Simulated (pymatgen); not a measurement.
# Neutron powder lines of YbMn₂Si₂

YbMn₂Si₂ is tetragonal, space group I4/mmm (No. 139). This is a computed pattern, not a measured one: kinematic neutron intensities for neutrons of 1.909 Å from 10° to 115°, with B factors of 0.8 to 1.3 Å², nuclear scattering alone. Lines under 0.5 % of the strongest are left out.

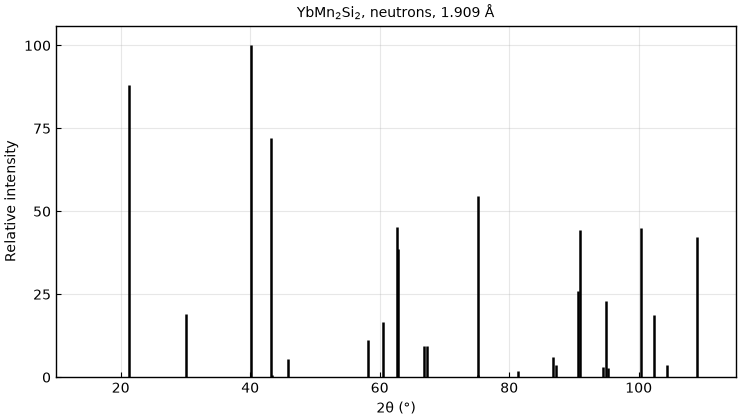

**What d belongs to the highest line, at 2θ = 40.18°?** d = λ / (2 sin θ) = 1.9090 / (2 × sin 20.090°) = 2.779 Å; the planes are (110).

**Where would the line at 62.62° stand with neutrons of 1.15 Å?** The spacing stays at 1.837 Å, so sin θ = 1.15 / (2 × 1.837) = 0.3130 and 2θ = 36.5°.

**(110) stands at 40.18° and (002) at 21.27°. What are a and c of this tetragonal cell?** (110) gives a = d√(h² + k²) = 2.779 × 1.414 = 3.93 Å; (002) gives c = 2d = 2 × 5.171 = 10.34 Å.

Measured cost: 1.5 s on 1 thread of Arm Neoverse V1, shared host (pymatgen, neutron powder pattern, YbMn2Si2).
